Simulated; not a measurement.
Geometry relaxation of Si2H5Cl3

The run: geometry relaxation of Si2H5Cl3. Method and program: RKS PBE0-D4/def2-SVP.

The input holds or restrains some coordinates. Forces given for the steps count only the free coordinates.

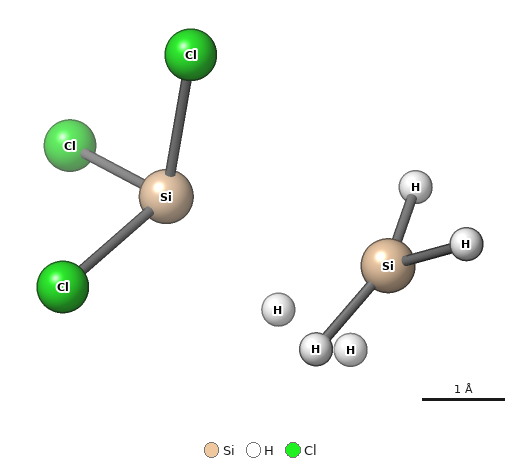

The input geometry (ball-and-stick view, seen at a tilt).

Input file:
```yaml
crystal:
  periodic: [false, false, false]
  atoms:
    - {symbol: Si, position_ang: [-0.709600, -1.117800, -0.508200]}
    - {symbol: H, position_ang: [1.093400, -0.813100, 0.585500]}
    - {symbol: Cl, position_ang: [-0.492400, -2.965800, -1.382200]}
    - {symbol: Cl, position_ang: [-2.207500, -1.370400, 0.894700]}
    - {symbol: Cl, position_ang: [-1.633400, 0.011000, -1.985400]}
    - {symbol: H, position_ang: [1.721000, -0.154200, 1.034700]}
    - {symbol: Si, position_ang: [0.603100, 1.423300, 0.364500]}
    - {symbol: H, position_ang: [0.402900, 2.891000, 0.286500]}
    - {symbol: H, position_ang: [1.377400, 1.092800, -0.808100]}
    - {symbol: H, position_ang: [-0.154900, 1.003200, 1.518000]}
basis:
  gaussian: {orbitals: def2-SVP}
hamiltonian: {xc: pbe0, dispersion: d4}
relax: {f_tol: 0.04, max_steps: 150, escape_saddle: false, constraints: [{distance: [0, 6]}, {distance: [1, 5]}, {distance: [0, 1]}, {distance: [5, 6]}]}
```

Run on 8 threads of Arm Neoverse V1, 23 GiB of memory available, shared host.

Launch command:
```bash
dft run in.yaml --threads 8 --pin off --events-out ev --progress --plain --max-ram 19148MiB
```

The program's output:
```
Functional definition: PBE0
  name "PBE0"
  cite "Adamo & Barone, J. Chem. Phys. 110, 6158 (1999) doi:10.1063/1.478522"
  cite "Perdew, Burke & Ernzerhof, Phys. Rev. Lett. 77, 3865 (1996) doi:10.1103/PhysRevLett.77.3865"
  parent pbe
  parameter a = 0.25
  parameter kappa = 0.804
  parameter beta = 0.06672455060314922
  exchange = (1 - a)*pbe_x(kappa = kappa, mu = beta*pi^2/3) + a*exact_x
  correlation = pbe_c(beta = beta)
1144 factors; integrals over basis functions are off by at most 3.8e-4 eV
mean field evaluation 1: about -53367.9288 eV, gradient 1.6e1 eV
mean field evaluation 2: about -53367.7329 eV, gradient 1.9e1 eV
mean field evaluation 4: about -53368.6548 eV, gradient 1.0e0 eV
mean field evaluation 8: about -53368.6604 eV, gradient 1.5e-2 eV
mean field -53368.66036842 eV, -1961.2620939621 hartree, gradient 3.7e-5 eV, S^2 0.000000; 0 other end points of the search recorded, 0 dependent functions left out
the calculation of the forces begins
reference -53368.66039545 eV, -1961.2620949555 hartree; 42, 42 occupied and 73, 73 virtual orbitals, 1144 factors
relax step   1: F+E_penalty+E_count = -53369.03481948 eV  Δ(F+E_penalty+E_count) = +0.000e0 eV  max|allowed force component| = 6.779e-1 eV/Å  Δτ_max = 0.0000 Å  (24 SCF iters, accepted)
  distance Si 0 - Si 6 held at 2.990314 Å   reaction = +4.0148e-1 eV/Å
  distance H 1 - H 5 held at 1.014796 Å   reaction = +1.3973e0 eV/Å
  distance Si 0 - H 1 held at 2.130688 Å   reaction = +3.0623e-1 eV/Å
  distance H 5 - Si 6 held at 2.046308 Å   reaction = +3.9255e-1 eV/Å
these checks for a lower state are left out or cut short: starts, cluster_reference, orbital_swaps, neighbouring_geometries, increment
1144 factors; integrals over basis functions are off by at most 4.0e-4 eV
mean field evaluation 16: about -53368.8320 eV, gradient 1.6e-1 eV
mean field -53368.83531032 eV, -1961.2685229586 hartree, gradient 1.5e-5 eV, S^2 0.000000; 0 other end points of the search recorded, 0 dependent functions left out
[... from here on the field's lines of each further geometry are left out, up to the last ...]
relax step   2: F+E_penalty+E_count = -53369.20616743 eV  Δ(F+E_penalty+E_count) = -1.713e-1 eV  max|allowed force component| = 3.331e-1 eV/Å  Δτ_max = 0.2063 Å  (27 SCF iters, accepted)
relax step   3: F+E_penalty+E_count = -53369.25253864 eV  Δ(F+E_penalty+E_count) = -4.637e-2 eV  max|allowed force component| = 1.996e-1 eV/Å  Δτ_max = 0.0999 Å  (24 SCF iters, accepted)
relax step   4: F+E_penalty+E_count = -53369.28764671 eV  Δ(F+E_penalty+E_count) = -3.511e-2 eV  max|allowed force component| = 2.666e-1 eV/Å  Δτ_max = 0.1810 Å  (28 SCF iters, accepted)
relax step   5: F+E_penalty+E_count = -53369.34075144 eV  Δ(F+E_penalty+E_count) = -5.310e-2 eV  max|allowed force component| = 1.586e-1 eV/Å  Δτ_max = 0.0909 Å  (27 SCF iters, accepted)
relax step   6: F+E_penalty+E_count = -53369.38891241 eV  Δ(F+E_penalty+E_count) = -4.816e-2 eV  max|allowed force component| = 2.952e-1 eV/Å  Δτ_max = 0.1600 Å  (27 SCF iters, accepted)
relax step   7: F+E_penalty+E_count = -53369.52732702 eV  Δ(F+E_penalty+E_count) = -1.384e-1 eV  max|allowed force component| = 4.069e-1 eV/Å  Δτ_max = 0.1946 Å  (27 SCF iters, accepted)
relax step   8: F+E_penalty+E_count = -53369.66219839 eV  Δ(F+E_penalty+E_count) = -1.349e-1 eV  max|allowed force component| = 5.087e-1 eV/Å  Δτ_max = 0.1949 Å  (27 SCF iters, accepted)
relax step   9: F+E_penalty+E_count = -53369.75908719 eV  Δ(F+E_penalty+E_count) = -9.689e-2 eV  max|allowed force component| = 6.351e-1 eV/Å  Δτ_max = 0.1950 Å  (26 SCF iters, accepted)
relax step  10: F+E_penalty+E_count = -53369.80508132 eV  Δ(F+E_penalty+E_count) = -4.599e-2 eV  max|allowed force component| = 1.525e-1 eV/Å  Δτ_max = 0.1999 Å  (26 SCF iters, accepted)
relax step  11: F+E_penalty+E_count = -53369.80169782 eV  Δ(F+E_penalty+E_count) = +3.383e-3 eV  max|allowed force component| = 1.533e-1 eV/Å  Δτ_max = 0.0873 Å  (23 SCF iters, rejected (line search))
relax step  12: F+E_penalty+E_count = -53369.81261502 eV  Δ(F+E_penalty+E_count) = -7.534e-3 eV  max|allowed force component| = 4.582e-2 eV/Å  Δτ_max = 0.0426 Å  (24 SCF iters, accepted)
relax step  13: F+E_penalty+E_count = -53369.82005018 eV  Δ(F+E_penalty+E_count) = -7.435e-3 eV  max|allowed force component| = 3.128e-2 eV/Å  Δτ_max = 0.0880 Å  (26 SCF iters, accepted)
relax step  14: F+E_penalty+E_count = -53369.82178995 eV  Δ(F+E_penalty+E_count) = -1.740e-3 eV  max|allowed force component| = 1.368e-1 eV/Å  Δτ_max = 0.1463 Å  (27 SCF iters, accepted)
relax step  15: F+E_penalty+E_count = -53369.82119149 eV  Δ(F+E_penalty+E_count) = +5.985e-4 eV  max|allowed force component| = 1.225e-1 eV/Å  Δτ_max = 0.1326 Å  (26 SCF iters, rejected (line search))
relax step  16: F+E_penalty+E_count = -53369.82663185 eV  Δ(F+E_penalty+E_count) = -4.842e-3 eV  max|allowed force component| = 7.263e-2 eV/Å  Δτ_max = 0.0677 Å  (23 SCF iters, accepted)
the calculation of the forces begins
reference -53369.45961497 eV, -1961.2914657312 hartree; 42, 42 occupied and 73, 73 virtual orbitals, 1144 factors
relax step  17: F+E_penalty+E_count = -53369.82796054 eV  Δ(F+E_penalty+E_count) = -1.329e-3 eV  max|allowed force component| = 6.826e-3 eV/Å  Δτ_max = 0.0289 Å  (23 SCF iters, accepted)
  distance Si 0 - Si 6 held at 2.990314 Å   reaction = +2.5365e0 eV/Å
  distance H 1 - H 5 held at 1.014796 Å   reaction = +3.7475e0 eV/Å
  distance Si 0 - H 1 held at 2.130688 Å   reaction = -8.9419e-1 eV/Å
  distance H 5 - Si 6 held at 2.046308 Å   reaction = -1.1221e0 eV/Å
1144 factors; integrals over basis functions are off by at most 6.6e-4 eV
mean field evaluation 128: about -53369.4596 eV, gradient 3.8e-3 eV
```

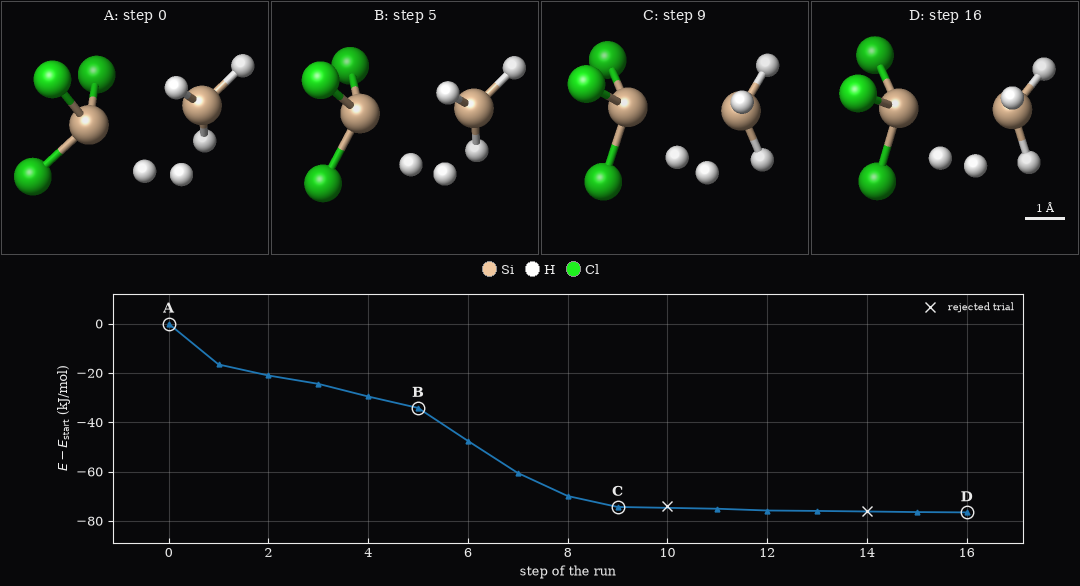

Frames of the restrained relaxation (ball-and-stick view, seen at a tilt) above the curves, on which the letters mark them (the first geometry is step 0 here and step 1 in the log).

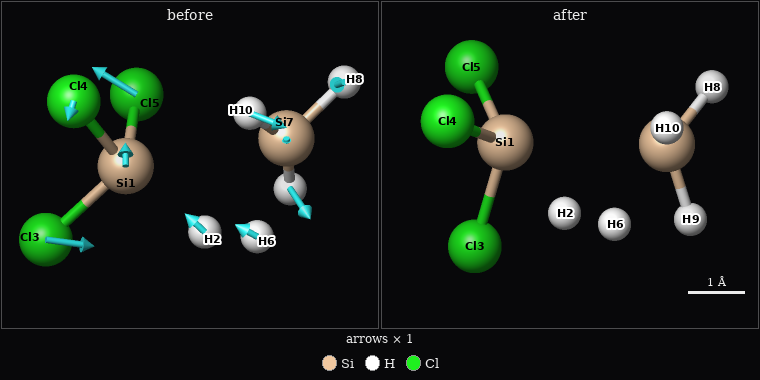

Before (left) and after (right) the restrained relaxation, at one scale (ball-and-stick view, seen at a tilt). The teal arrows give the displacements, at true length. Over 16 geometry steps the energy falls by 76.5 kJ/mol. The largest force component goes from 0.68 to 0.0068 eV/Å. The line search rejected the trial steps at points 10, 14 (counted from 0) and went back. Cl5 moves most after the best rigid fit: 0.95 Å. By element the largest moves are Cl 0.95 Å, H 0.91 Å, Si 0.48 Å. Distances before and after: Si7–H10 1.443 → 1.486 Å, Si7–H8 1.483 → 1.502 Å, Si1–Cl5 2.076 → 2.058 Å, Si1–Cl3 2.056 → 2.063 Å. Among the angles that change: H9–Si7–H10 149.8° → 117.2°, H8–Si7–H9 104.8° → 109.9°, Cl3–Si1–Cl5 103.5° → 107.7°. (Atoms are counted from 1 in the order of the input.)

```
mean field -53369.45958859 eV, -1961.2914647615 hartree, gradient 3.2e-5 eV, S^2 0.000000; 1 other end points of the search recorded, 0 dependent functions left out
the calculation of the forces begins
reference -53369.45961497 eV, -1961.2914657312 hartree; 42, 42 occupied and 73, 73 virtual orbitals, 1144 factors
Total energy: -53369.82798692 eV, -1961.3050031507 hartree
Atom 0 at    -1.058865    -0.826838    -0.705268 Å, force     0.800658     1.904682     0.285499 eV/Å
Atom 1 at     0.588311    -0.929481     0.642362 Å, force     3.251439     1.942502     2.452325 eV/Å
Atom 2 at     0.122214    -2.284483    -1.563366 Å, force     0.000987     0.001347    -0.003733 eV/Å
Atom 3 at    -2.010919    -1.672710     0.915829 Å, force     0.000782    -0.000949    -0.002655 eV/Å
Atom 4 at    -2.496161    -0.297527    -2.080091 Å, force    -0.000845     0.000603     0.001308 eV/Å
Atom 5 at     1.282051    -0.392721     1.152680 Å, force    -2.243449    -2.950651    -1.411515 eV/Å
Atom 6 at     0.702450     1.372724     0.295567 Å, force    -1.812357    -0.901018    -1.321399 eV/Å
Atom 7 at     0.370392     2.732940    -0.248121 Å, force     0.000819     0.004545    -0.004210 eV/Å
Atom 8 at     2.051984     0.958817    -0.169157 Å, force     0.003002    -0.001578    -0.002447 eV/Å
Atom 9 at     0.448543     1.339279     1.759566 Å, force    -0.001035     0.000517     0.006826 eV/Å
Dipole moment:     0.318379     0.304266     0.195704 e Å
```

Trajectory as extended XYZ (Å, eV, eV/Å), 10 of the 17 frames kept, from step=1 to step=17:
```
10
Properties=species:S:1:pos:R:3:forces:R:3 step=1 energy=-53369.03482
Si   -0.7096   -1.1178   -0.5082    0.0366   0.7038   0.4916
H     1.0934   -0.8131    0.5855    0.4137   1.3518   0.2893
Cl   -0.4924   -2.9658   -1.3822    0.3643  -0.1856  -0.0364
Cl   -2.2075   -1.3704    0.8947   -0.0181  -0.0783   0.3081
Cl   -1.6334    0.0110   -1.9854   -0.0698   0.2223  -0.3674
H     1.7210   -0.1542    1.0347   -0.9878  -0.5703  -0.6473
Si    0.6031    1.4233    0.3645    0.2718  -0.5652  -0.0230
H     0.4029    2.8910    0.2865   -0.0444   0.3500  -0.0047
H     1.3774    1.0928   -0.8081    0.3815  -0.5505  -0.4614
H    -0.1549    1.0032    1.5180   -0.3479  -0.6779   0.4512
10
Properties=species:S:1:pos:R:3:forces:R:3 step=3 energy=-53369.25254
Si   -0.8102   -1.0535   -0.4998    0.5359   0.7520   0.2203
H     1.0189   -0.6893    0.5306    0.6712   0.5843   0.5685
Cl   -0.3272   -2.8949   -1.3223    0.0393   0.1769   0.0902
Cl   -2.2409   -1.3906    0.9643    0.0839  -0.0122  -0.0933
Cl   -1.7168    0.0311   -2.0488    0.0119  -0.1996   0.1587
H     1.7283   -0.1911    1.0582   -1.3420  -0.3407  -0.9710
Si    0.6534    1.4065    0.3654   -0.1049  -0.9005   0.0566
H     0.4264    2.8879    0.2930    0.0293   0.0586  -0.0060
H     1.4305    1.0099   -0.8186    0.0859  -0.0950  -0.0694
H    -0.1624    0.8841    1.4780   -0.0105  -0.0238   0.0455
10
Properties=species:S:1:pos:R:3:forces:R:3 step=5 energy=-53369.34075
Si   -0.8826   -0.9649   -0.5469    0.5747   1.0111   0.2676
H     0.9488   -0.7479    0.5201    1.3041   1.0622   1.0287
Cl   -0.1546   -2.7537   -1.2897    0.0148   0.0751   0.0117
Cl   -2.2301   -1.4095    0.9562    0.0331  -0.0231  -0.0183
Cl   -1.9382   -0.0835   -2.1088    0.0514  -0.1177   0.1074
H     1.6541   -0.2498    1.0533   -1.5178  -1.0408  -1.1480
Si    0.6793    1.4145    0.3699   -0.7534  -1.0444  -0.4421
H     0.4584    2.8978    0.2543    0.0022  -0.0426  -0.0268
H     1.5448    0.9782   -0.7473    0.1325   0.0309   0.1199
H    -0.0799    0.9188    1.5390    0.1586   0.0894   0.0999
10
Properties=species:S:1:pos:R:3:forces:R:3 step=6 energy=-53369.38891
Si   -0.9313   -0.9081   -0.5726    0.5319   1.0717   0.1079
H     0.8982   -0.7833    0.5123    1.7714   1.2991   1.3310
Cl   -0.0537   -2.6608   -1.2651   -0.0773   0.1648   0.0101
Cl   -2.2236   -1.4248    0.9568    0.0472   0.0145  -0.0624
Cl   -2.0655   -0.1648   -2.1614    0.1902  -0.1603   0.2952
H     1.6083   -0.2906    1.0441   -1.6932  -1.4553  -1.2639
Si    0.6972    1.4146    0.3734   -1.1955  -1.0103  -0.7556
H     0.4769    2.8987    0.2362    0.0037  -0.0968  -0.0317
H     1.6137    0.9722   -0.7054    0.1638   0.0534   0.2279
H    -0.0201    0.9467    1.5816    0.2579   0.1192   0.1417
10
Properties=species:S:1:pos:R:3:forces:R:3 step=8 energy=-53369.66220
Si   -1.0240   -0.8833   -0.6341    0.4939   1.7439   0.0822
H     0.7868   -0.8578    0.4885    2.8435   1.7051   2.0191
Cl    0.0138   -2.5553   -1.2865   -0.0576   0.1513   0.0256
Cl   -2.2283   -1.4717    0.9336    0.0629   0.0187  -0.0780
Cl   -2.2292   -0.2853   -2.2231    0.1839  -0.1392   0.2980
H     1.4914   -0.3422    1.0057   -2.0204  -2.5313  -1.4272
Si    0.6530    1.3975    0.3291   -1.4681  -1.1082  -0.7795
H     0.3722    2.8601    0.1048   -0.1287  -0.0872  -0.1204
H     1.8779    1.0474   -0.4889   -0.2981   0.0905   0.4890
H     0.2864    1.0906    1.7709    0.3886   0.1564  -0.5087
10
Properties=species:S:1:pos:R:3:forces:R:3 step=10 energy=-53369.80508
Si   -1.0967   -0.8348   -0.6762    0.6654   1.6319   0.2230
H     0.6846   -0.7536    0.4901    3.3069   0.9561   2.4413
Cl    0.0577   -2.4013   -1.3653    0.0281  -0.0282  -0.0205
Cl   -2.2201   -1.5557    0.8916    0.0000   0.0244   0.0068
Cl   -2.3701   -0.3019   -2.2145    0.0966   0.0035   0.1525
H     1.4578   -0.4498    1.0729   -2.3166  -1.9074  -1.6462
Si    0.7090    1.3141    0.3550   -1.7490  -0.6681  -1.0943
H     0.1878    2.6425   -0.1376   -0.0012  -0.0443  -0.0032
H     2.0486    1.0802   -0.2505   -0.0591   0.0087   0.0261
H     0.5415    1.2604    1.8345    0.0290   0.0234  -0.0856
10
Properties=species:S:1:pos:R:3:forces:R:3 step=12 energy=-53369.81262
Si   -1.0846   -0.8402   -0.6806    0.6963   1.7043   0.3219
H     0.6883   -0.7948    0.5004    3.3102   1.2082   2.4913
Cl    0.0563   -2.4127   -1.3812    0.0153   0.0006  -0.0061
Cl   -2.2091   -1.5530    0.8908    0.0119  -0.0003   0.0094
Cl   -2.3632   -0.2835   -2.1976    0.0306   0.0053   0.0423
H     1.4419   -0.4398    1.0799   -2.2609  -2.1348  -1.6366
Si    0.7021    1.3238    0.3521   -1.7929  -0.7518  -1.2033
H     0.1831    2.6492   -0.1455    0.0138  -0.0196   0.0070
H     2.0400    1.0776   -0.2489   -0.0347  -0.0015   0.0200
H     0.5453    1.2734    1.8305    0.0103  -0.0103  -0.0458
10
Properties=species:S:1:pos:R:3:forces:R:3 step=13 energy=-53369.82005
Si   -1.0769   -0.8319   -0.6859    0.7742   1.8357   0.3621
H     0.6740   -0.8773    0.5274    3.2497   1.6339   2.5767
Cl    0.0843   -2.3755   -1.4185   -0.0091  -0.0051  -0.0313
Cl   -2.1425   -1.5764    0.9126    0.0037   0.0039  -0.0186
Cl   -2.3981   -0.2874   -2.1670   -0.0091  -0.0162   0.0118
H     1.3762   -0.4187    1.0987   -2.1790  -2.5981  -1.6366
Si    0.6966    1.3514    0.3292   -1.8721  -0.8501  -1.2848
H     0.2501    2.7015   -0.1621    0.0150   0.0012   0.0015
H     2.0351    1.0399   -0.2344    0.0056  -0.0037   0.0159
H     0.5011    1.2745    1.7998    0.0211  -0.0015   0.0032
10
Properties=species:S:1:pos:R:3:forces:R:3 step=15 energy=-53369.82119 accepted=F
Si   -1.0696   -0.8319   -0.7017    0.6388   1.7934   0.2245
H     0.6343   -0.8569    0.5773    3.2076   1.5675   2.6141
Cl    0.0948   -2.3388   -1.4998    0.0053   0.0225   0.0201
Cl   -2.0934   -1.6171    0.9059    0.0389   0.0032  -0.0063
Cl   -2.4605   -0.3089   -2.1387    0.1225  -0.0046   0.1134
H     1.3336   -0.4068    1.1588   -2.1977  -2.5777  -1.6770
Si    0.7047    1.3490    0.3167   -1.8013  -0.7587  -1.3130
H     0.2930    2.7036   -0.2011    0.0168  -0.0540   0.0052
H     2.0520    1.0080   -0.2038    0.0172  -0.0181  -0.0289
H     0.5111    1.2997    1.7863   -0.0481   0.0263   0.0478
10
Properties=species:S:1:pos:R:3:forces:R:3 step=17 energy=-53369.82796
Si   -1.0589   -0.8268   -0.7053    0.8007   1.9047   0.2855
H     0.5883   -0.9295    0.6424    3.2514   1.9425   2.4523
Cl    0.1222   -2.2845   -1.5634    0.0010   0.0013  -0.0037
Cl   -2.0109   -1.6727    0.9158    0.0008  -0.0009  -0.0027
Cl   -2.4962   -0.2975   -2.0801   -0.0008   0.0006   0.0013
H     1.2821   -0.3927    1.1527   -2.2434  -2.9507  -1.4115
Si    0.7025    1.3727    0.2956   -1.8124  -0.9010  -1.3214
H     0.3704    2.7329   -0.2481    0.0008   0.0045  -0.0042
H     2.0520    0.9588   -0.1692    0.0030  -0.0016  -0.0024
H     0.4485    1.3393    1.7596   -0.0010   0.0005   0.0068
```

Results in brief:

| quantity | value |
| --- | --- |
| outcome | converged under the restraints of the input |
| total energy | −53369.8280 eV |
| mean-field energy | −53369.4596 eV |
| dispersion energy | −0.3684 eV |
| SCF solution under orbital rotations | stable |
| largest force (length of the vector) at the end, held atoms and coordinates included | 4.512 eV/Å |
| dipole moment | 2.31 D |
| wall time | 20 s (CPU time 2.2 min) |
| peak memory | 0.32 GiB |
